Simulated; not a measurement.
**Charge state +1 of H_i (bond centre, by O) in NbPO5 (P4/nmm)**

How does the lattice of NbPO5 (P4/nmm) respond to H_i (bond centre, by O) at charge +1, and which states lie at the filling edge? The model is a cell of 56 host atoms with 1 H put in.

Main program and level: unnamed code; plane-wave PAW DFT, PBEsol; relaxation and single points of a defect supercell at fixed charge in a uniform background.

### Step 1. Starting point

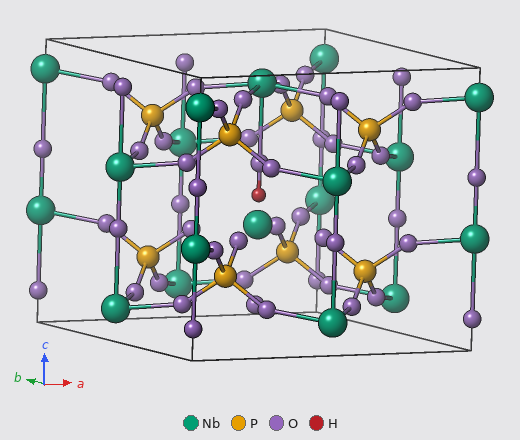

Start, viewed slightly off an axis; niobium teal, phosphorus orange, oxygen purple, hydrogen red. Bonds to atoms that aren't drawn are left out. Some periodic images of atoms are drawn too.

The cell holds 57 atoms: 8 Nb, 8 P, 40 O and 1 H. Cell: a = 9.119 Å, b = 9.119 Å, c = 8.146 Å, α = 90.0°, β = 90.0°, γ = 90.0°. It derives from NbPO5 (space group P4/nmm). Nearest the centre at fractional (0.250, 0.250, 0.494): H57 at 0.00 Å, Nb3 at 0.85 Å, O41 at 0.92 Å, O19 at 2.26 Å, O9 at 2.26 Å, O17 at 2.26 Å, O11 at 2.26 Å, O13 at 3.16 Å. The cell carries charge +1.

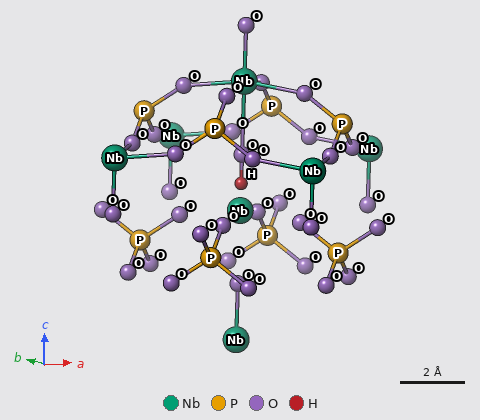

The atoms within 5 Å of the centre.

As a file:

```xyz
57
Lattice="6.4483 6.4483 0.0000 -6.4483 6.4483 0.0000 0.0000 0.0000 8.1461" Properties=species:S:1:pos:R:3 pbc="T T T"
Nb   -3.2242    6.4483    0.9018
Nb    3.2242    6.4483    0.9018
Nb    0.0000    3.2242    3.1712
Nb    0.0000    9.6725    3.1712
P     0.0000    0.0000    2.0365
P     0.0000    6.4483    2.0365
P    -3.2242    3.2242    2.0365
P     3.2242    3.2242    2.0365
O     0.0000    5.1904    2.9175
O     0.0000   11.6387    2.9175
O     0.0000    1.2580    2.9175
O     0.0000    7.7063    2.9175
O     0.0000    3.2242    0.8671
O     0.0000    9.6725    0.8671
O    -3.2242    6.4483    3.2059
O     3.2242    6.4483    3.2059
O    -1.9662    3.2242    2.9175
O    -1.9662    9.6725    2.9175
O     1.9662    3.2242    2.9175
O     1.9662    9.6725    2.9175
O    -5.1904    6.4483    1.1555
O     1.2580    6.4483    1.1555
O    -3.2242    8.4145    1.1555
O     3.2242    8.4145    1.1555
O    -3.2242    4.4821    1.1555
O     3.2242    4.4821    1.1555
O    -1.2580    6.4483    1.1555
O     5.1904    6.4483    1.1555
Nb   -3.2242    6.4483    4.9749
Nb    3.2242    6.4483    4.9749
Nb    0.0000    3.2242    7.2443
Nb    0.0000    9.6725    7.2443
P     0.0000    0.0000    6.1096
P     0.0000    6.4483    6.1096
P    -3.2242    3.2242    6.1096
P     3.2242    3.2242    6.1096
O     0.0000    5.1904    6.9906
O     0.0000   11.6387    6.9906
O     0.0000    1.2580    6.9906
O     0.0000    7.7063    6.9906
O     0.0000    3.2242    4.9402
O     0.0000    9.6725    4.9402
O    -3.2242    6.4483    7.2789
O     3.2242    6.4483    7.2789
O    -1.9662    3.2242    6.9906
O    -1.9662    9.6725    6.9906
O     1.9662    3.2242    6.9906
O     1.9662    9.6725    6.9906
O    -5.1904    6.4483    5.2285
O     1.2580    6.4483    5.2285
O    -3.2242    8.4145    5.2285
O     3.2242    8.4145    5.2285
O    -3.2242    4.4821    5.2285
O     3.2242    4.4821    5.2285
O    -1.2580    6.4483    5.2285
O     5.1904    6.4483    5.2285
H     0.0000    3.2242    4.0245
```

Screening for the image-charge correction: ε∞ = (4.22, 4.22, 4.06), ε0 = (14.19, 14.19, 7.81), from a response run on this crystal (DFPT, PBEsol) at that run's own cell.

The cell's shortest repeat is 8.1 Å.

### Step 2. Relaxing the atoms, PBEsol

Each atom starts 0.05 Å or so off its site in a random direction: a symmetric start keeps its symmetry, and would miss off-centre moves and Jahn–Teller distortions. Forces are taken at the zone centre alone. The cell holds 1 electron fewer than the neutral one, with a uniform background that keeps it neutral on the whole.

Input file qp1.relax_smeared/input.yaml:

```yaml
crystal:
  lattice:
    - [6.44834444, 6.44834444, 0.0]
    - [-6.44834444, 6.44834444, 0.0]
    - [0.0, 0.0, 4.07303913]
  atoms:
    - { symbol: Nb, position: [0.25, 0.75, 0.22141388] }
    - { symbol: Nb, position: [0.75, 0.25, 0.22141388] }
    - { symbol: Nb, position: [0.25, 0.25, 0.77858612] }
    - { symbol: Nb, position: [0.75, 0.75, 0.77858612] }
    - { symbol: P, position: [0.0, 0.0, 0.5] }
    - { symbol: P, position: [0.5, 0.5, 0.5] }
    - { symbol: P, position: [0.0, 0.5, 0.5] }
    - { symbol: P, position: [0.5, 0.0, 0.5] }
    - { symbol: O, position: [0.40245816, 0.40245816, 0.71630464] }
    - { symbol: O, position: [0.90245816, 0.90245816, 0.71630464] }
    - { symbol: O, position: [0.09754184, 0.09754184, 0.71630464] }
    - { symbol: O, position: [0.59754184, 0.59754184, 0.71630464] }
    - { symbol: O, position: [0.25, 0.25, 0.21289883] }
    - { symbol: O, position: [0.75, 0.75, 0.21289883] }
    - { symbol: O, position: [0.25, 0.75, 0.78710117] }
    - { symbol: O, position: [0.75, 0.25, 0.78710117] }
    - { symbol: O, position: [0.09754184, 0.40245816, 0.71630464] }
    - { symbol: O, position: [0.59754184, 0.90245816, 0.71630464] }
    - { symbol: O, position: [0.40245816, 0.09754184, 0.71630464] }
    - { symbol: O, position: [0.90245816, 0.59754184, 0.71630464] }
    - { symbol: O, position: [0.09754184, 0.90245816, 0.28369536] }
    - { symbol: O, position: [0.59754184, 0.40245816, 0.28369536] }
    - { symbol: O, position: [0.40245816, 0.90245816, 0.28369536] }
    - { symbol: O, position: [0.90245816, 0.40245816, 0.28369536] }
    - { symbol: O, position: [0.09754184, 0.59754184, 0.28369536] }
    - { symbol: O, position: [0.59754184, 0.09754184, 0.28369536] }
    - { symbol: O, position: [0.40245816, 0.59754184, 0.28369536] }
    - { symbol: O, position: [0.90245816, 0.09754184, 0.28369536] }
  supercell: [1, 1, 2]
  defects: [{ interstitial: { symbol: H, position: [0.25, 0.25, 0.494039] } }]
total_charge: 1
basis:
  ecutwfc: 420
  xc_grid: 2
hamiltonian:
  xc: pbesol
kpoints:
  mp_grid: { grid: [1, 1, 1] }
scf:
  occupations: { method: fermi_dirac, width: 0.01 }
  max_iter: 60
output:
  forces: true
  charged_corrections: { epsilon: [4.22, 4.22, 4.06], static_epsilon: [14.19, 14.19, 7.81] }
relax:
  f_tol: 0.01
  max_steps: 80
  random_displacement: { amplitude: 0.05, seed: 7 }
checkpoint:
  write: "../qp1.relax_smeared.run"
  compress: false
  write_wavefunctions: true
  write_every: 100000
```

Run with:

```
> dft run input.yaml --threads 4 --pin off --max-ram 7536MiB --backend cpu --events-out ev --progress --plain --runs-dir out
```

Numbers of over 12 decimals in the logs are rounded to 6 here.

The log of the run:

```text
[... repeated set-up lines and file paths are left out, and long positions are rounded to six places ...]
Engine: dft, x86_64-unknown-linux-gnu
Pseudopotentials: kind: paw
Pseudopotential: Nb, paw, valence charge 13, recommended cutoff 420 eV (normal), Nb.paw
Pseudopotential: P, paw, valence charge 5, recommended cutoff 420 eV (normal), P.paw
Pseudopotential: O, paw, valence charge 6, recommended cutoff 420 eV (normal), O.paw
Pseudopotential: H, paw, valence charge 1, recommended cutoff 420 eV (normal), H.paw
Functional definition: PBEsol
  exchange = pbesol_x
  correlation = pbesol_c
Crystal: 57 atoms, lattice volume = 677.447 Å³
Basis set: ecut = 420 eV, 13311 PW (Γ), exchange–correlation on 128×128×120 points (8 copies of the dense FFT grid, shifted against one another)
Bands: 249, of which v1, the nominal top of the filled ones, is band 192 counted from 1 (191 counted from 0)
Symmetry: 1 space group operations
k-points: 1
Non-local potential: Nb, projectors of the file, l = 0: 3, l = 1: 2, l = 2: 2, l = 3: 1
Non-local potential: P, projectors of the file, l = 0: 2, l = 1: 2, l = 2: 2
Non-local potential: O, projectors of the file, l = 0: 2, l = 1: 2, l = 2: 1
Non-local potential: H, projectors of the file, l = 0: 2, l = 1: 1
PAW form: soft (Blöchl's): semilocal exchange-correlation on the pseudo side does not see the compensation charge
PAW frozen core: Nb, regenerated for the run's functional, and the local potential with it (the file was generated under x = pbe(κ = 0.804, μ = 0.219515), c = pbe(β = 0.066725))
PAW frozen core: P, regenerated for the run's functional, and the local potential with it (the file was generated under x = pbe(κ = 0.804, μ = 0.219515), c = pbe(β = 0.066725))
PAW frozen core: O, regenerated for the run's functional, and the local potential with it (the file was generated under x = pbe(κ = 0.804, μ = 0.219515), c = pbe(β = 0.066725))
PAW one-centre angular grid: Nb, 590 points (default); XC on 64 Gauss nodes
PAW one-centre angular grid: P, 110 points (default); XC on 64 Gauss nodes
PAW one-centre angular grid: O, 110 points (default); XC on 64 Gauss nodes
PAW one-centre angular grid: H, 110 points (default); XC on 64 Gauss nodes
Initial density: superposition of atomic densities (neutral atoms scaled as one to the charged cell's electrons: chi_scale 0, normalization atom), corrected by the library's trained network
Initial wavefunctions: pseudopotential atomic-orbital guess
Functional: x = pbesol(κ = 0.804, μ = 0.123457), c = pbesol(β = 0.046)
SCF iter   1: F=—  HF=-64424.366041 eV  |F-HF|=—  |Δ(HF+E_count)|=         —  Δρ=1.81e-1  dr2=4.49e2  ethr=1.77e-3  ⟨swp⟩=8.0  Hψ=1288  notcnv=0  defer=37
preconditioner: auto → LDOS  [metal: Δε(μ)=0.016 eV  Ē_g=13.203 eV  σ=0.010 eV  W_gap=0.37  n_scr=162 (ndim 8)  ℏωp=25.4 eV  f_vac=0.089  D(μ)=86.06/eV (n_scr^D=1260)  β→1.0]
SCF iter   2: F=—  HF=-64379.023456 eV  |F-HF|=—  |Δ(HF+E_count)|=    4.53e1  Δρ=1.81e-1  dr2=1.02e2  ethr=1.77e-3  ⟨swp⟩=14.0  Hψ=1391  notcnv=0  defer=52
SCF iter   3: F=—  HF=-64358.657457 eV  |F-HF|=—  |Δ(HF+E_count)|=    2.04e1  Δρ=7.91e-2  dr2=2.87e1  ethr=1.77e-3  ⟨swp⟩=10.0  Hψ=799  notcnv=0  defer=50
SCF iter   4: F=—  HF=-64355.825074 eV  |F-HF|=—  |Δ(HF+E_count)|=    2.83e0  Δρ=3.06e-2  dr2=7.08e0  ethr=1.77e-3  ⟨swp⟩=6.0  Hψ=620  notcnv=0  defer=53
SCF iter   5: F=—  HF=-64355.198499 eV  |F-HF|=—  |Δ(HF+E_count)|=   6.27e-1  Δρ=1.61e-2  dr2=2.12e0  ethr=1.77e-3  ⟨swp⟩=7.0  Hψ=985  notcnv=0  defer=53
SCF iter   6: F=—  HF=-64354.915835 eV  |F-HF|=—  |Δ(HF+E_count)|=   2.83e-1  Δρ=5.93e-3  dr2=3.15e-1  ethr=5.53e-4  ⟨swp⟩=5.0  Hψ=393  notcnv=0  defer=53
SCF iter   7: F=—  HF=-64354.884926 eV  |F-HF|=—  |Δ(HF+E_count)|=   3.09e-2  Δρ=2.74e-3  dr2=6.44e-2  ethr=8.21e-5  ⟨swp⟩=5.0  Hψ=452  notcnv=0  defer=53
SCF iter   8: F=—  HF=-64354.889148 eV  |F-HF|=—  |Δ(HF+E_count)|=   4.22e-3  Δρ=1.71e-3  dr2=2.20e-2  ethr=1.68e-5  ⟨swp⟩=4.0  Hψ=391  notcnv=0  defer=53
SCF iter   9: F=—  HF=-64354.887715 eV  |F-HF|=—  |Δ(HF+E_count)|=   1.43e-3  Δρ=6.27e-4  dr2=2.76e-3  ethr=5.73e-6  ⟨swp⟩=5.0  Hψ=362  notcnv=0  defer=53
SCF iter  10: F=—  HF=-64354.888473 eV  |F-HF|=—  |Δ(HF+E_count)|=   7.58e-4  Δρ=3.31e-4  dr2=8.63e-4  ethr=7.19e-7  ⟨swp⟩=3.0  Hψ=372  notcnv=0  defer=53
SCF iter  11: F=—  HF=-64354.889901 eV  |F-HF|=—  |Δ(HF+E_count)|=   1.43e-3  Δρ=1.46e-4  dr2=1.55e-4  ethr=2.25e-7  ⟨swp⟩=2.0  Hψ=405  notcnv=0  defer=53
SCF iter  12: F=—  HF=-64354.889936 eV  |F-HF|=—  |Δ(HF+E_count)|=   3.46e-5  Δρ=5.72e-5  dr2=2.02e-5  ethr=4.04e-8  ⟨swp⟩=2.0  Hψ=348  notcnv=0  defer=53
SCF iter  13: F=—  HF=-64354.889953 eV  |F-HF|=—  |Δ(HF+E_count)|=   1.73e-5  Δρ=5.27e-5  dr2=2.11e-5  ethr=5.25e-9  ⟨swp⟩=3.0  Hψ=376  notcnv=0  defer=53
SCF iter  14: F=-64354.889951 eV  HF=-64354.889952 eV  |F-HF|=9.43e-7  |Δ(HF+E_count)|=   8.20e-7  Δρ=1.82e-5  dr2=2.19e-6  ethr=6.51e-10  ⟨swp⟩=3.0  Hψ=956  notcnv=0
SCF 1 converged in 14 iterations: F = -64354.889951 eV  dr2 = 2.19e-6
  greatest PAW one-centre occupation: 1.001 electrons in one spin orbital (limit 2), on the Nb atom at site 2 (counted from 0), in its partial waves of l = 1
relax step   1: F+E_penalty+E_count = -64354.88995125 eV  Δ(F+E_penalty+E_count) = +0.000e0 eV  max|allowed force component| = 8.336e1 eV/Å  Δτ_max = 0.0000 Å  (14 SCF iters, dr2 threshold 2.50e-6 eV, accepted)
[... the SCF cycles and remarks between the steps are left out from here to the last step ...]
relax step   2: F+E_penalty+E_count = -64370.62029399 eV  Δ(F+E_penalty+E_count) = -1.573e1 eV  max|allowed force component| = 1.588e1 eV/Å  Δτ_max = 0.1972 Å  (8 SCF iters, dr2 threshold 1.00e-4 eV, accepted)
relax step   3: F+E_penalty+E_count = -64373.54111826 eV  Δ(F+E_penalty+E_count) = -2.921e0 eV  max|allowed force component| = 7.892e0 eV/Å  Δτ_max = 0.1307 Å  (7 SCF iters, dr2 threshold 1.00e-4 eV, accepted)
relax step   4: F+E_penalty+E_count = -64375.45019600 eV  Δ(F+E_penalty+E_count) = -1.909e0 eV  max|allowed force component| = 5.289e0 eV/Å  Δτ_max = 0.2000 Å  (6 SCF iters, dr2 threshold 1.00e-4 eV, accepted)
relax step   5: F+E_penalty+E_count = -64376.71916141 eV  Δ(F+E_penalty+E_count) = -1.269e0 eV  max|allowed force component| = 3.517e0 eV/Å  Δτ_max = 0.1967 Å  (6 SCF iters, dr2 threshold 1.00e-4 eV, accepted)
relax step   6: F+E_penalty+E_count = -64377.37082914 eV  Δ(F+E_penalty+E_count) = -6.517e-1 eV  max|allowed force component| = 3.191e0 eV/Å  Δτ_max = 0.1949 Å  (6 SCF iters, dr2 threshold 1.00e-4 eV, accepted)
[...]
relax step  26: F+E_penalty+E_count = -64379.00963406 eV  Δ(F+E_penalty+E_count) = -4.466e-3 eV  max|allowed force component| = 1.159e-1 eV/Å  Δτ_max = 0.0315 Å  (5 SCF iters, dr2 threshold 2.13e-5 eV, accepted)
relax step  27: F+E_penalty+E_count = -64379.01266024 eV  Δ(F+E_penalty+E_count) = -3.026e-3 eV  max|allowed force component| = 4.447e-2 eV/Å  Δτ_max = 0.0171 Å  (5 SCF iters, dr2 threshold 8.46e-6 eV, accepted)
relax step  28: F+E_penalty+E_count = -64379.01564778 eV  Δ(F+E_penalty+E_count) = -2.988e-3 eV  max|allowed force component| = 7.367e-2 eV/Å  Δτ_max = 0.0297 Å  (8 SCF iters, dr2 threshold 2.91e-7 eV, accepted)
relax step  29: F+E_penalty+E_count = -64379.01975686 eV  Δ(F+E_penalty+E_count) = -4.109e-3 eV  max|allowed force component| = 6.587e-2 eV/Å  Δτ_max = 0.0293 Å  (7 SCF iters, dr2 threshold 7.99e-7 eV, accepted)
relax step  30: F+E_penalty+E_count = -64379.02151445 eV  Δ(F+E_penalty+E_count) = -1.758e-3 eV  max|allowed force component| = 1.589e-1 eV/Å  Δτ_max = 0.0436 Å  (7 SCF iters, dr2 threshold 3.47e-6 eV, accepted)
relax step  31: F+E_penalty+E_count = -64379.02836351 eV  Δ(F+E_penalty+E_count) = -6.849e-3 eV  max|allowed force component| = 1.018e-1 eV/Å  Δτ_max = 0.0308 Å  (6 SCF iters, dr2 threshold 2.02e-5 eV, accepted)
relax step  32: F+E_penalty+E_count = -64378.94362250 eV  Δ(F+E_penalty+E_count) = +8.474e-2 eV  max|allowed force component| = 7.163e-1 eV/Å  Δτ_max = 0.1978 Å  (8 SCF iters, dr2 threshold 4.25e-6 eV, rejected (line search))
relax step  33: F+E_penalty+E_count = -64379.03141188 eV  Δ(F+E_penalty+E_count) = -3.048e-3 eV  max|allowed force component| = 1.201e-1 eV/Å  Δτ_max = 0.0217 Å  (10 SCF iters, accepted)
relax step  34: F+E_penalty+E_count = -64379.03274587 eV  Δ(F+E_penalty+E_count) = -1.334e-3 eV  max|allowed force component| = 6.637e-2 eV/Å  Δτ_max = 0.0232 Å  (6 SCF iters, dr2 threshold 5.91e-6 eV, accepted)
relax step  35: F+E_penalty+E_count = -64379.03345360 eV  Δ(F+E_penalty+E_count) = -7.077e-4 eV  max|allowed force component| = 4.556e-2 eV/Å  Δτ_max = 0.0171 Å  (6 SCF iters, dr2 threshold 1.35e-6 eV, accepted)
relax step  36: F+E_penalty+E_count = -64379.03381108 eV  Δ(F+E_penalty+E_count) = -3.575e-4 eV  max|allowed force component| = 2.244e-2 eV/Å  Δτ_max = 0.0053 Å  (5 SCF iters, dr2 threshold 6.34e-7 eV, accepted)
relax step  37: F+E_penalty+E_count = -64379.03394686 eV  Δ(F+E_penalty+E_count) = -1.358e-4 eV  max|allowed force component| = 1.802e-2 eV/Å  Δτ_max = 0.0024 Å  (6 SCF iters, dr2 threshold 1.22e-7 eV, accepted)
relax step  38: F+E_penalty+E_count = -64379.03410001 eV  Δ(F+E_penalty+E_count) = -1.531e-4 eV  max|allowed force component| = 1.361e-2 eV/Å  Δτ_max = 0.0126 Å  (8 SCF iters, accepted)
relax step  39: F+E_penalty+E_count = -64379.03414677 eV  Δ(F+E_penalty+E_count) = -4.676e-5 eV  max|allowed force component| = 7.829e-3 eV/Å  Δτ_max = 0.0022 Å  (6 SCF iters, dr2 threshold 1.06e-7 eV, accepted)
iter 1 solved again at ethr=1.05e-11 eV; its pass at ethr=3.10e-3 eV (dr2=4.04e-8 eV) is discarded
SCF iter   1: F=—  HF=-64379.034177 eV  |F-HF|=—  |Δ(HF+E_count)|=         —  Δρ=3.42e-6  dr2=3.95e-8  ethr=1.05e-11  ⟨swp⟩=3.0  Hψ=886  notcnv=0  defer=49
SCF iter   2: F=-64379.034147 eV  HF=-64379.034147 eV  |F-HF|=8.05e-9  |Δ(HF+E_count)|=   2.99e-5  Δρ=2.11e-6  dr2=2.19e-8  ethr=1.03e-11  ⟨swp⟩=6.0  Hψ=918  notcnv=0
SCF 40 converged in 2 iterations: F = -64379.034147 eV  dr2 = 2.19e-8
relax step  40: F+E_penalty+E_count = -64379.03414677 eV  Δ(F+E_penalty+E_count) = +3.296e-9 eV  max|allowed force component| = 7.814e-3 eV/Å  Δτ_max = 0.0000 Å  (2 SCF iters, accepted)
NSCF: frozen V_eff on 1 k-points
the band table was solved once a step of the walk had ended and its energy, with any forces and stress, was formed, with the checks that follow a solve (1124 applications of the Hamiltonian). They found nothing against the state; [...]
SCF converged after 2 iterations
Free energy (F): -64379.034147 eV
Harris-Foulkes:  -64379.034147 eV  (|F-HF|=8.05e-9)
Internal energy: -64379.034147 eV  (E = F + TS)
E sigma→0 (E₀):  -64379.034147 eV
Fermi energy:    7.140820 eV
--- Per-component energies (eV) ---
  E_band       = -2425.945423
  E_kinetic    = 10810.190607
  E_local      = -25724.225650  (includes V_loc(G=0)·N_el)
  E_nonlocal   = 3108.984494
  E_hartree    = 8833.148198
  E_xc         = -4799.301414
  E_vxc        = -5924.944940  (∫ρ·V_xc dr)
  E_paw        = -34671.243757  (= ΣΔE_a)
  E_vpaw       = -2362.344738  (= ΣTr[D̂ρ^β])
  E_aug_tail   = 0.098212  (compensation charges beyond the density's cutoff)
  E_ewald      = -21939.974792
  E_core_change = 3.289956  (= ΣΔE_core)
  E_smearing   = -0.000000  (= −TS)
  E_closure    = 0.000000  (closes the sum)
  E_deformation_potential = 14.318199  (in the stress; not in F)
  Σ components = -64379.034147   (vs F -64379.034147, Δ=0.00e0)
--- Forces (eV/Å), atoms counted from 1 ---
  atom   1  Nb    -0.00016205     0.00084669     0.00074628
  atom   2  Nb     0.00437151     0.00042226    -0.00017985
  atom   3  Nb     0.00259898    -0.00620310     0.00417532
  [... 5 atoms left out ...]
  atom   9  O     -0.00055185     0.00148418     0.00076752
  [... 1 atom left out ...]
  atom  11  O     -0.00030826     0.00078690    -0.00060955
  [... 1 atom left out ...]
  atom  13  O     -0.00054757     0.00111650    -0.00257214
  [... 3 atoms left out ...]
  atom  17  O     -0.00024410     0.00078472    -0.00141273
  [... 1 atom left out ...]
  atom  19  O     -0.00297315     0.00019289     0.00154066
  [... 11 atoms left out ...]
  atom  31  Nb     0.00015129    -0.00653348     0.00080759
  [... 7 atoms left out ...]
  atom  39  O     -0.00091888     0.00340606    -0.00077433
  [... 1 atom left out ...]
  atom  41  O     -0.00037459     0.00158018    -0.00362354
  [... 15 atoms left out ...]
  atom  57  H      0.00133283     0.00108706     0.00102209
  max |Σ_I F_I| component: 1.07e-4 eV/Å
--- Charged-cell corrections in eV (Makov–Payne, q = +1.000 e, ε = [14.190, 14.190, 7.810]) ---
  F (periodic)     = -64379.034147  (uncorrected; the corrections below are reported, never added to it)
  E_corr1          = +0.197623  (monopole, q²α_M/2ε̄L, of the cell on which ε is isotropic)
  F Makov-Payne    = -64378.836524  (F + E_corr1; no measured alignment; for a localised charge, not one spread in a band: unchecked)
  no potential alignment in this run, which stands beside a crystal: run the host's input off dft write-host-input, and read the two finished runs by dft place-levels (neither reads a slab, a wire or a sheet, whose cell leaves a vacuum)
--- Band table (eV) ---
  k-point 0: bands = ["-49.5759", "-49.3892", "-48.8994", "-48.8795", [... 241 left out ...] "15.7500", "15.7874", "15.8061", "15.8329"]
--- Relaxed structure (40 steps of the walk, 37 accepted, 0 SCFs on fresh bases) ---
  F+E_penalty+E_count = -64379.03414677 eV   max|allowed force component| = 7.814e-3 eV/Å
  atoms:
    - { symbol: Nb, position: [0.250759, 0.750586, 0.106985] }
    - { symbol: Nb, position: [0.752061, 0.250781, 0.107023] }
    - { symbol: Nb, position: [0.256469, 0.251946, 0.365187] }
    [... 5 atoms left out ...]
    - { symbol: O, position: [0.398612, 0.408543, 0.356466] }
    [... 1 atom left out ...]
    - { symbol: O, position: [0.112866, 0.088023, 0.346145] }
    [... 1 atom left out ...]
    - { symbol: O, position: [0.242763, 0.249588, 0.111690] }
    [... 3 atoms left out ...]
    - { symbol: O, position: [0.094960, 0.396593, 0.348118] }
    [... 1 atom left out ...]
    - { symbol: O, position: [0.415356, 0.110055, 0.356987] }
    [... 11 atoms left out ...]
    - { symbol: Nb, position: [0.252144, 0.250342, 0.890812] }
    [... 7 atoms left out ...]
    - { symbol: O, position: [0.112615, 0.084879, 0.865961] }
    [... 1 atom left out ...]
    - { symbol: O, position: [0.204265, 0.240815, 0.596435] }
    [... 15 atoms left out ...]
    - { symbol: H, position: [0.098450, 0.211626, 0.604215] }
```

Run time: 2.3 min. Hardware: 4 threads of Intel Xeon Platinum 8375C at 2.90GHz (Ice Lake), shared host; peak memory 1.1 GiB.

(Part 1 of 2 ends here.)

[Logs are printed without paths, hosts, clocks, repeated set-up lines and the standing remarks that a program may print on its own settings, such as how far it seeks lower states.]

[Hosts, paths, dates, database ids (printed as entryN), source tags and the programs' standing remarks are cut or masked in the printed files.]

[A defect's name tells the site on which it was built; relaxed atoms can leave that site.]

[For some hosts the program warned that the k-mesh of the response run may be too coarse for force constants and the static dielectric constant; such warnings are not shown here.]
